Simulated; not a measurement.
# Se_Zn (0) in a 54-atom cell of ZnSe (F-43m)

One charge state (0) of a antisite in ZnSe (F-43m), run in a cell of 54 host atoms with 1 Zn taken out and 1 Se put in.

Method: plane-wave PAW DFT, r2SCAN; relaxation and single points of a defect supercell.

### 1. Set-up

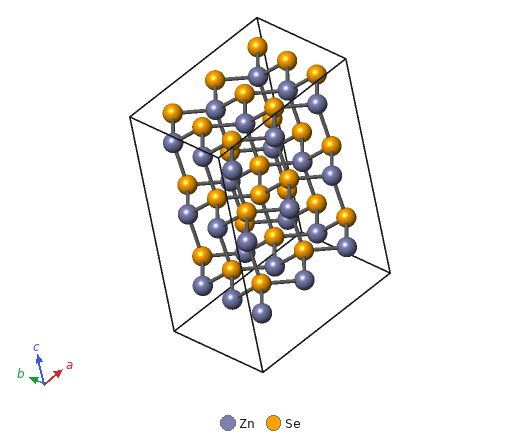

Start, viewed slightly off an axis; zinc blue, selenium orange.

The cell holds 54 atoms: 26 Zn and 28 Se. Its edges and angles: a = 12.017 Å, b = 12.017 Å, c = 12.017 Å, α = 60.0°, β = 60.0°, γ = 60.0°. It derives from ZnSe (space group F-43m). Nearest the centre at fractional (0.333, 0.667, 0.667): Se35 at 0.00 Å, Se30 at 2.45 Å, Se34 at 2.45 Å, Se36 at 2.45 Å, Se18 at 2.45 Å, Zn53 at 4.01 Å, Zn51 at 4.01 Å, Zn47 at 4.01 Å.

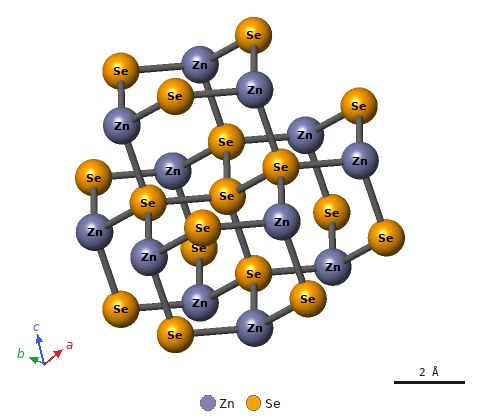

The atoms within 5 Å of the centre.

Structure file:

```xyz
54
Lattice="0.0000 8.4973 8.4973 8.4973 0.0000 8.4973 8.4973 8.4973 0.0000" Properties=species:S:1:pos:R:3 pbc="T T T"
Zn    0.0000    0.0000    0.0000
Se    1.4162    1.4162    1.4162
Zn    2.8324    2.8324    0.0000
Se    4.2487    4.2487    1.4162
Zn    5.6649    5.6649    0.0000
Se    7.0811    7.0811    1.4162
Zn    2.8324    0.0000    2.8324
Se    4.2487    1.4162    4.2487
Zn    5.6649    2.8324    2.8324
Se    7.0811    4.2487    4.2487
Zn    8.4973    5.6649    2.8324
Se    9.9135    7.0811    4.2487
Zn    5.6649    0.0000    5.6649
Se    7.0811    1.4162    7.0811
Zn    8.4973    2.8324    5.6649
Se    9.9135    4.2487    7.0811
Zn   11.3298    5.6649    5.6649
Se   12.7460    7.0811    7.0811
Zn    0.0000    2.8324    2.8324
Se    1.4162    4.2487    4.2487
Zn    2.8324    5.6649    2.8324
Se    4.2487    7.0811    4.2487
Zn    5.6649    8.4973    2.8324
Se    7.0811    9.9135    4.2487
Zn    2.8324    2.8324    5.6649
Se    4.2487    4.2487    7.0811
Zn    5.6649    5.6649    5.6649
Se    7.0811    7.0811    7.0811
Zn    8.4973    8.4973    5.6649
Se    9.9135    9.9135    7.0811
Zn    5.6649    2.8324    8.4973
Se    7.0811    4.2487    9.9135
Zn    8.4973    5.6649    8.4973
Se    9.9135    7.0811    9.9135
Se   11.3298    8.4973    8.4973
Se   12.7460    9.9135    9.9135
Zn    0.0000    5.6649    5.6649
Se    1.4162    7.0811    7.0811
Zn    2.8324    8.4973    5.6649
Se    4.2487    9.9135    7.0811
Zn    5.6649   11.3298    5.6649
Se    7.0811   12.7460    7.0811
Zn    2.8324    5.6649    8.4973
Se    4.2487    7.0811    9.9135
Zn    5.6649    8.4973    8.4973
Se    7.0811    9.9135    9.9135
Zn    8.4973   11.3298    8.4973
Se    9.9135   12.7460    9.9135
Zn    5.6649    5.6649   11.3298
Se    7.0811    7.0811   12.7460
Zn    8.4973    8.4973   11.3298
Se    9.9135    9.9135   12.7460
Zn   11.3298   11.3298   11.3298
Se   12.7460   12.7460   12.7460
```

Known beforehand: the electronic dielectric constant, 7.48, and the static one, 10.54, computed on the host (DFPT, PBEsol, on the r2SCAN cell), and a cell off the functional's own equilibrium shifts the ionic part.

The cell's shortest repeat is 12.0 Å.

### 2. Geometry, r2SCAN

Random displacements of about 0.05 Å break the site symmetry at the start, so that the relaxation can reach a distorted minimum if there is one. Forces are taken at one point at (¼, ¼, ¼).

The input, q0.relax/input.yaml:

```yaml
crystal:
  lattice:
    - [0.0, 2.8324425, 2.8324425]
    - [2.8324425, 0.0, 2.8324425]
    - [2.8324425, 2.8324425, 0.0]
  atoms:
    - { symbol: Zn, position: [0.0, 0.0, 0.0] }
    - { symbol: Se, position: [0.25, 0.25, 0.25] }
  supercell: [3, 3, 3]
  defects: [{ substitution: { at: 34, symbol: Se } }]
basis:
  ecutwfc: 500
  xc_grid: 2
hamiltonian:
  xc: r2scan
  pseudopotentials: { kind: paw, paw: { folder: soft_1 } }
kpoints:
  mp_grid: { grid: [1, 1, 1], shift: [0.25, 0.25, 0.25] }
scf:
  occupations: { method: fixed }
  max_iter: 80
output:
  forces: true
  charged_corrections: { epsilon: 7.48, static_epsilon: 10.54 }
relax:
  f_tol: 0.02
  max_steps: 80
  random_displacement: { amplitude: 0.05, seed: 5046 }
checkpoint:
  write: "../q0.relax.run"
  compress: false
  write_wavefunctions: true
  write_every: 100000
```

Run with:

```sh
$ dft run input.yaml --threads 32 --pin off --max-ram 56524MiB --backend cuda --events-out ev --progress --plain --runs-dir out --max-vram 78GiB
```

What it wrote:

```text
[... repeated set-up lines and file paths are left out, and long positions are rounded to six places ...]
Engine: dft, aarch64-unknown-linux-gnu
[...]
Pseudopotential: Zn, paw, valence charge 12, recommended cutoff 500 eV (meta_gga), soft_1/Zn.paw
Pseudopotential: Se, paw, valence charge 16, recommended cutoff 500 eV (meta_gga), soft_1/Se.paw
Functional definition: r2SCAN
[...]
Crystal: 54 atoms, lattice volume = 1227.092 Å³
Basis set: ecut = 500 eV, 30923 PW (Γ), exchange–correlation on 180×180×180 points (8 copies of the dense FFT grid, shifted against one another)
Bands: 456, of which v1, the nominal top of the filled ones, is band 380 counted from 1 (379 counted from 0)
[...]
k-points: 1
[...]
Functional: x = r2scan, c = r2scan; τ floored in thin density (d = 2e-4 eV/Å³)
[...]
relax step   1: F+E_penalty+E_count = -239891.65530608 eV  Δ(F+E_penalty+E_count) = +0.000e0 eV  max|allowed force component| = 3.939e0 eV/Å  Δτ_max = 0.0000 Å  (22 SCF iters, dr2 threshold 1.00e-5 eV [...]
[... the SCF cycles and remarks between the steps are left out from here to the last step ...]
relax step   9: F+E_penalty+E_count = -239895.01453550 eV  Δ(F+E_penalty+E_count) = -8.797e-4 eV  max|allowed force component| = 3.292e-2 eV/Å  Δτ_max = 0.0118 Å  (6 SCF iters, dr2 threshold 1.35e-6 e [...]
relax step  10: F+E_penalty+E_count = -239895.01382889 eV  Δ(F+E_penalty+E_count) = +7.066e-4 eV  max|allowed force component| = 5.893e-2 eV/Å  Δτ_max = 0.0204 Å  (8 SCF iters, rejected (line search))
[...]
relax step  11: F+E_penalty+E_count = -239895.01479703 eV  Δ(F+E_penalty+E_count) = -2.615e-4 eV  max|allowed force component| = 5.727e-3 eV/Å  Δτ_max = 0.0099 Å  (8 SCF iters, accepted)
[...]
SCF converged after 2 iterations
[...]
--- Relaxed structure (11 steps of the walk, 9 accepted, 0 SCFs on fresh bases) ---
[...]
```

Wall time 13 s (1 × NVIDIA GB200 with 32 threads of Arm Neoverse V2, shared host); peak memory 2.1 GiB.

Relaxation path:

| step | energy less that of the first step (eV) | largest force component (eV/Å) |
| --- | --- | --- |
| 1 | 0.0000 | 3.9394 |
| 2 | -1.8184 | 2.0579 |
| 3 | -2.7042 | 1.1441 |
| 4 | -3.1427 | 0.5157 |
| 5 | -3.2648 | 0.2500 |
| 6 | -3.3397 | 0.1818 |
| 7 | -3.2966 | 0.4347 |
| 8 | -3.3583 | 0.0817 |
| 9 | -3.3592 | 0.0329 |
| 10 | -3.3585 | 0.0589 |
| 11 | -3.3595 | 0.0057 |

Relaxation steps 7, 10 were tried and not accepted.

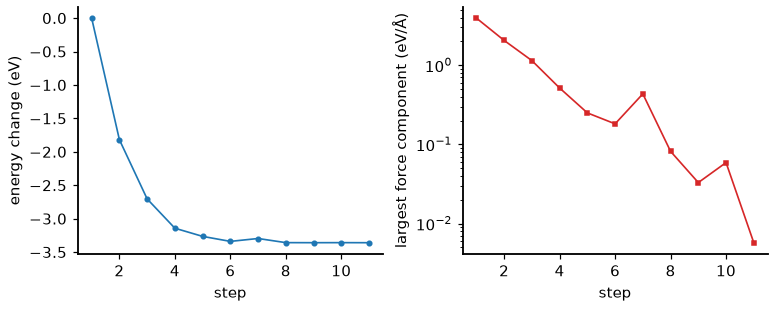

Energy and largest force along the relaxation.

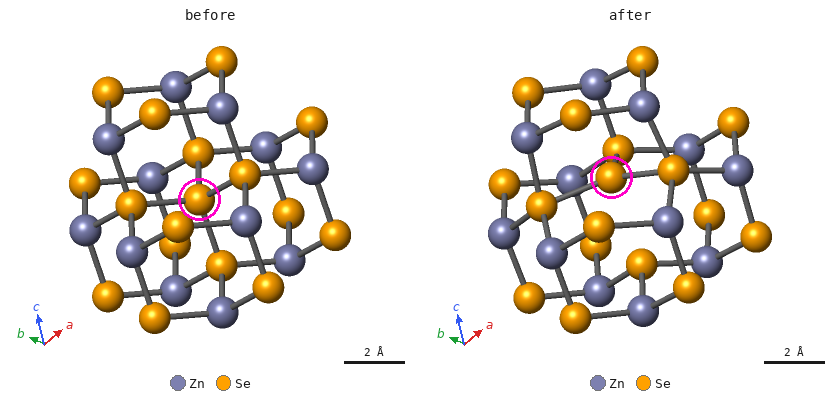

Before and after: the atoms that start within 5 Å of the centre. Se35, which moves most, is ringed if it is among them.

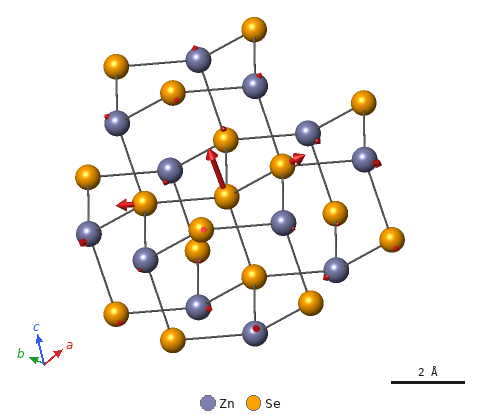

Displacements in the relaxation from the typed sites near the centre, exaggerated; the longest in the cell stands for 0.87 Å.

The atoms that moved most (Å, from the sites as typed, ahead of the random displacement):

| atom | dx | dy | dz | length |
| --- | --- | --- | --- | --- |
| Se35 | 0.456 | 0.455 | -0.584 | 0.869 |
| Se18 | 0.255 | -0.206 | -0.109 | 0.345 |
| Se30 | -0.205 | 0.255 | -0.109 | 0.345 |
| Zn47 | -0.122 | 0.044 | 0.112 | 0.171 |
| Zn5 | 0.044 | -0.122 | 0.112 | 0.171 |
| Zn33 | 0.050 | 0.050 | 0.095 | 0.118 |
| Zn51 | 0.033 | -0.105 | -0.029 | 0.114 |
| Zn21 | -0.105 | 0.033 | -0.029 | 0.114 |

The largest force component ends at 0.0057 eV/Å, within the tolerance of 0.02 eV/Å. The energy fell by 3.36 eV, counted from the randomly displaced start.

Neighbours of Se35 at the end:

| atom | distance (Å) |
| --- | --- |
| Se36 | 2.477 |
| Se30 | 2.584 |
| Se18 | 2.584 |
| Se34 | 3.276 |
| Zn13 | 3.387 |
| Zn25 | 3.387 |
| Zn31 | 3.490 |
| Se8 | 3.854 |

### 3. Single point on the relaxed structure

Defect states can disperse in a cell of this size, so the energy is taken again at a 2×2×2 shifted mesh, on the relaxed structure. This run also reports how far each state near the gap is spread.

The sampling is now a 2×2×2 shifted mesh.

The input, q0.point/input.yaml:

```yaml
crystal:
  checkpoint: "../q0.relax.run"
  host: checkpoint
basis:
  ecutwfc: 500
  xc_grid: 2
hamiltonian:
  xc: r2scan
  pseudopotentials: { kind: paw, paw: { folder: soft_1 } }
kpoints:
  mp_grid: { grid: [2, 2, 2], shift: [0.5, 0.5, 0.5] }
scf:
  occupations: { method: fermi_dirac, width: 0.01 }
  max_iter: 80
output:
  forces: true
  eigenvalues: true
  charged_corrections:
    epsilon: 7.48
    static_epsilon: 10.54
    defect_position: [0.333333, 0.666667, 0.666667]
  eigenstates: { localisation: true }
  populations: true
  band_densities: [{ bands: [v1, v1] }, { bands: [c1, c1] }]
  write_density: true
  write_potential: true
  volumetric_format: npy
  elf: true
checkpoint:
  read: "../q0.relax.run"
  write: "../q0.point.run"
  compress: false
  write_wavefunctions: false
  write_every: 100000
```

What it wrote:

```text
crystal.checkpoint: the structure is that of <dir>, a `relax` run, at its step 11: its result, under r2scan at a charge of 0 e; 54 atoms read, 0 with a starting moment; crystal.structure_sha256 for th [...]
[...]
Crystal: 54 atoms, lattice volume = 1227.092 Å³
Basis set: ecut = 500 eV, 30923 PW (Γ), exchange–correlation on 180×180×180 points (8 copies of the dense FFT grid, shifted against one another)
Bands: 456, of which v1, the nominal top of the filled ones, is band 380 counted from 1 (379 counted from 0)
[...]
SCF iter   2: F=—  HF=-239897.739741 eV  |F-HF|=—  |Δ(HF+E_count)|=   9.15e-3  Δρ=1.18e-3  dr2=2.24e-2  dr2_τ=1.58e-4  ethr=9.39e-6  ⟨swp⟩=2.5  Hψ=2335  notcnv=0
[...]
SCF iter   7: F=—  HF=-239897.737399 eV  |F-HF|=—  |Δ(HF+E_count)|=   4.60e-6  Δρ=8.46e-6  dr2=7.44e-7  dr2_τ=1.35e-8  ethr=1.19e-9  ⟨swp⟩=2.0  Hψ=3344  notcnv=0
SCF iter   8: F=—  HF=-239897.737399 eV  |F-HF|=—  |Δ(HF+E_count)|=   1.31e-7  Δρ=3.05e-6  dr2=1.22e-7  dr2_τ=4.08e-9  ethr=9.80e-11  ⟨swp⟩=2.0  Hψ=3344  notcnv=0
[...]
SCF 1 converged in 9 iterations: F = -239897.737399 eV  dr2 = 2.60e-8
[...]
SCF converged after 9 iterations
[...]
--- Löwdin populations: 54 sites ---
[...]
spilling = 0.006442 (of n_electrons = 760.000000)
--- Band densities, each state counted as filled ---
[...]
```

It took 5.9 s on 1 × NVIDIA GB200 with 32 threads; peak memory 2.8 GiB; 54 s of CPU time.

The column dr2 measures how far the density is from self-consistency, as an energy; F and HF (Harris–Foulkes) agree once it is small.

Under r2SCAN at a 2×2×2 shifted mesh the largest force component on this structure is 0.26 eV/Å, so it isn't at rest in these settings.

States next to the filling edge at the first k-point, on the run's own zero (eigenstates.tsv). The participation number counts the atoms that a state is spread over, of 54; bands count from 0.

| spin | band | energy (eV) | occupation | participation | largest share on | share |
| --- | --- | --- | --- | --- | --- | --- |
| both | 374 | 5.749 | 2.00 | 34.1 | Se18 | 0.06 |
| both | 375 | 5.793 | 2.00 | 35.6 | Se34 | 0.07 |
| both | 376 | 6.016 | 2.00 | 19.7 | Se18 | 0.13 |
| both | 377 | 6.199 | 2.00 | 36.7 | Se34 | 0.05 |
| both | 378 | 6.283 | 2.00 | 24.9 | Se18 | 0.09 |
| both | 379 | 6.587 | 2.00 | 4.6 | Se35 | 0.34 |
| both | 380 | 8.284 | 0.00 | 4.9 | Se35 | 0.37 |
| both | 381 | 8.685 | 0.00 | 5.1 | Se35 | 0.35 |
| both | 382 | 8.789 | 0.00 | 51.0 | Zn1 | 0.03 |
| both | 383 | 9.438 | 0.00 | 41.6 | Zn23 | 0.04 |
| both | 384 | 9.685 | 0.00 | 33.4 | Zn37 | 0.08 |

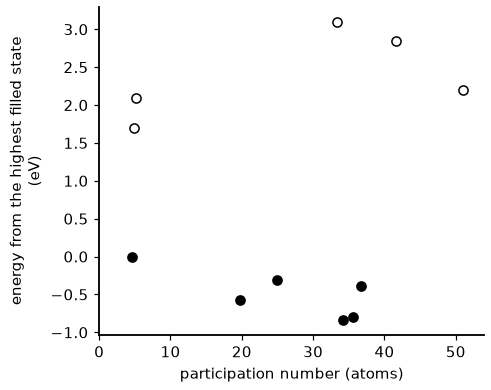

States next to the filling edge at the first k-point: energy against spread. Filled marks are occupied, open marks empty.

Under r2SCAN at the first k-point of a 2×2×2 shifted mesh, the highest filled state is spread over 5 of 54 atoms, and the lowest empty one, 1.70 eV above it, is spread over 5 of 54 atoms.

From the caveats of place-levels on the r2SCAN run of this state at a 2×2×2 shifted mesh, each cut to its opening words:

- charge 0: its sublattices stand up to 0.0096 Å off the host's, which by the two runs' forces adds about +0.02 eV to its energy against the host's, and moves the band [...]

### 4. Results

```
charge                                                                 : 0
total moment                                                           : none, the run has no spin polarisation
energy gained in the first finished relaxation of this state as set up : 3.36 eV, from the randomly displaced start
largest displacement from the ideal sites                              : 0.87 Å
neighbours of Se35                                                     : Se 2.48, Se 2.58, Se 2.58, Se 3.28, Zn 3.39, Zn 3.39 Å
move of Se35 off its site                                              : 0.87 Å
highest filled state at the first k-point                              : spread over 5 of 54 atoms
lowest empty state at the first k-point                                : 1.70 eV above it, spread over 5 of 54 atoms
```

At charge 0 the cell relaxes by 3.36 eV from its start (a figure that depends in part on that start) in its first finished relaxation; after the last one (r2SCAN) atoms stand up to 0.87 Å from the ideal sites; at the first k-point the highest filled state is spread over 5 of 54 atoms and the lowest empty one lies 1.70 eV above it. place-levels (r2SCAN) holds charge 0 at 0 μB, and puts (+1/0) at 0.43 eV and (0/−1) at 1.54 eV above the valence top, with a gap of 1.86 eV. The energy fell by 3.359 eV from the randomly displaced start; against the sites as typed, Se35 ends farthest off, by 0.87 Å. Se35 ends 0.87 Å from where it was put, so the defect's name tells the start alone. What this leaves open: r2SCAN makes the gap too small and tends to spread out bound carriers; force components of up to 0.26 eV/Å remain in a run at the final settings.

[Logs are printed without paths, hosts, clocks, repeated set-up lines and the standing remarks that a program may print on its own settings, such as how far it seeks lower states.]

[Hosts, paths, dates, database ids (printed as entryN), source tags and the programs' standing remarks are cut or masked in the printed files.]

[A defect's name tells the site on which it was built; relaxed atoms can leave that site.]

[For some hosts the program warned that the k-mesh of the response run may be too coarse for force constants and the static dielectric constant; such warnings are not shown here.]
